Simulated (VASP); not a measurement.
**A series of single points on LiH**

System: LiH (2 atoms in the cell).
Method: Kohn-Sham DFT of a periodic cell, PBEsol, VASP PAW PBE potentials, recommended, no spin polarisation (VASP 6.6.1).

The 7 runs differ only in the geometry, by an even scaling of the cell at fixed fractional positions. The structure derives from an entry of the Crystallography Open Database.

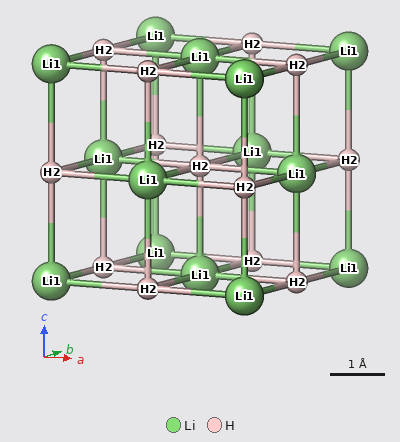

Figure 1. The structure of run 4 (ball-and-stick view of the cell 4 times as large as that of the calculation, set on its symmetry axes, seen at an oblique angle; atoms are numbered from 1 in the order of the input).

### INCAR of run 4
```
SYSTEM = LiH
PREC = Accurate
ENCUT = 520
EDIFF = 1E-7
ISMEAR = -1
SIGMA = 0.05
LREAL = .FALSE.
LASPH = .TRUE.
NELM = 80
ALGO = Normal
ISIF = 2
LWAVE = .FALSE.
LCHARG = .FALSE.
GGA = PS
NBANDS = 9
```

### KPOINTS of run 4
```
regular mesh
0
G
  11 11 11
  0 0 0
```

### POSCAR of run 4
```
LiH
1.0
    0.0000000000      2.0367500000      2.0367500000
    2.0367500000      0.0000000000      2.0367500000
    2.0367500000      2.0367500000      0.0000000000
Li H
1 1
Direct
    0.0000000000      0.0000000000      0.0000000000
    0.5000000000      0.5000000000      0.5000000000
```

Command:
```bash
cat potpaw_PBE.64/Li_sv/POTCAR potpaw_PBE.64/H/POTCAR > POTCAR
mpirun -np 1 vasp_std > vasp.out
```

Lattice vectors (Å) and fractional positions of run 4:
```
   0.000000    2.036750    2.036750
   2.036750    0.000000    2.036750
   2.036750    2.036750    0.000000
Li  0.000000  0.000000  0.000000
H   0.500000  0.500000  0.500000
```

Run 3 differs from it as follows:
```diff
-    0.0000000000      2.0367500000      2.0367500000
-    2.0367500000      0.0000000000      2.0367500000
-    2.0367500000      2.0367500000      0.0000000000
+    0.0000000000      2.0230801250      2.0230801250
+    2.0230801250      0.0000000000      2.0230801250
+    2.0230801250      2.0230801250      0.0000000000
```

### Results, with one run withheld

```csv
run,volume per atom (Å³),"free energy per atom, from the lowest run given (meV)",pressure (GPa),gap on the mesh (eV)
1,7.942,0.00,−0.46,2.94
2,8.111,0.60,−1.19,2.95
3,8.280,?,?,?
4,8.449,3.90,−2.46,2.97
5,8.618,6.52,−3.01,2.98
6,8.787,9.71,−3.52,2.99
7,8.956,13.43,−3.98,3.00
```

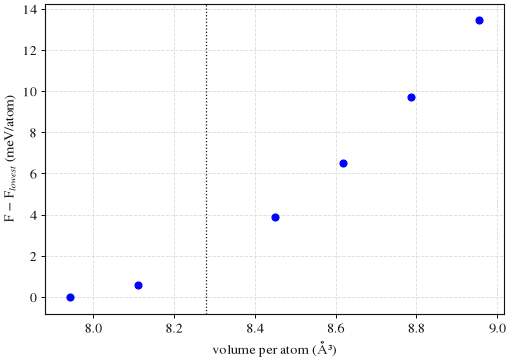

Figure 2. Free energy per atom of the runs given; the dotted line marks run 3.

What should run 3 give?

A cubic polynomial in V^(−2/3) (the Birch–Murnaghan form), fitted to the 6 runs given, misses them by at most 0.01 meV per atom. With x = V^(−2/3) − 0.24077 Å⁻², it reads F = 4.1183 − 738.19 x + 33917 x² − 93649 x³ (meV per atom). At run 3 it gives 1.92 meV per atom, and the run itself gives 1.91. The slope of the fit gives a pressure −dF/dV of −1.58 GPa there, and the run prints −1.86 GPa. The two needn't agree exactly: the fit is approximate, and the printed stress is taken on a finite basis. The fit has no minimum inside this range. The gap on the mesh goes, without turning, from 2.94 eV in run 1 to 3.00 eV in run 7; run 3 has 2.96 eV. These are gaps of this functional on this mesh, which can miss the band edges; they aren't the measured gap.

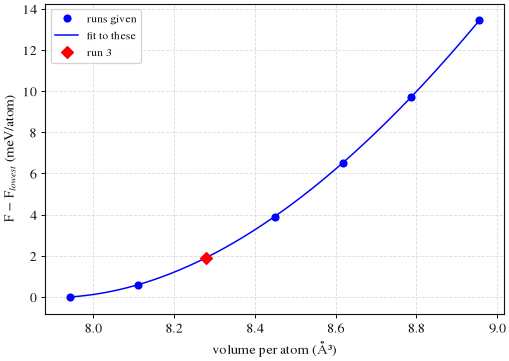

Figure 3. The fit and the withheld run.

### OSZICAR and lines of OUTCAR (run 3)
```
N       E                     dE             d eps       ncg     rms          rms(c)
DAV:   1    -0.237848864366E+01   -0.23785E+01   -0.14658E+03  1008   0.406E+02
DAV:   2    -0.628401253908E+01   -0.39055E+01   -0.38808E+01  1421   0.520E+01
DAV:   3    -0.633782630867E+01   -0.53814E-01   -0.53796E-01  1225   0.496E+00
DAV:   4    -0.633811489664E+01   -0.28859E-03   -0.28856E-03  1368   0.316E-01
DAV:   5    -0.633811610877E+01   -0.12121E-05   -0.12121E-05  1275   0.160E-02    0.267E+00
DAV:   6    -0.617052820547E+01    0.16759E+00   -0.14305E-01  1117   0.114E+00    0.133E+00
DAV:   7    -0.611549600473E+01    0.55032E-01   -0.17102E-01  1165   0.141E+00    0.202E-01
DAV:   8    -0.611664845630E+01   -0.11525E-02   -0.36536E-03  1165   0.419E-01    0.339E-02
DAV:   9    -0.611661003701E+01    0.38419E-04   -0.10543E-04  1245   0.398E-02    0.720E-03
DAV:  10    -0.611660846030E+01    0.15767E-05   -0.42819E-06  1220   0.154E-02    0.250E-03
DAV:  11    -0.611660827304E+01    0.18726E-06   -0.14041E-07  1293   0.245E-03    0.699E-04
DAV:  12    -0.611660807452E+01    0.19852E-06   -0.42887E-09   662   0.507E-04    0.551E-04
DAV:  13    -0.611660814003E+01   -0.65504E-07   -0.58537E-09   607   0.407E-04
   1 F= -.61166081E+01 E0= -.61166081E+01  d E =-.245429E-11
[... from OUTCAR:]
  free energy    TOTEN  =        -6.11660814 eV
  energy without entropy =       -6.11660814  energy(sigma->0) =       -6.11660814
 E-fermi :   1.1338     XC(G=0):  -8.5210     alpha+bet :-10.6998
  free  energy   TOTEN  =        -6.1166081400 eV
  energy  without entropy=       -6.1166081400  energy(sigma->0) =       -6.11660814
```

Wall time of the runs with 2 atoms in the input: PBEsol equation of state (6 runs), 4.1 to 5.6 s each; PBEsol single point, 5.1 s. They ran on one MPI rank of Intel Xeon 6975P-C (Granite Rapids). Each time covers all that its run computed. The hosts were shared with other jobs.
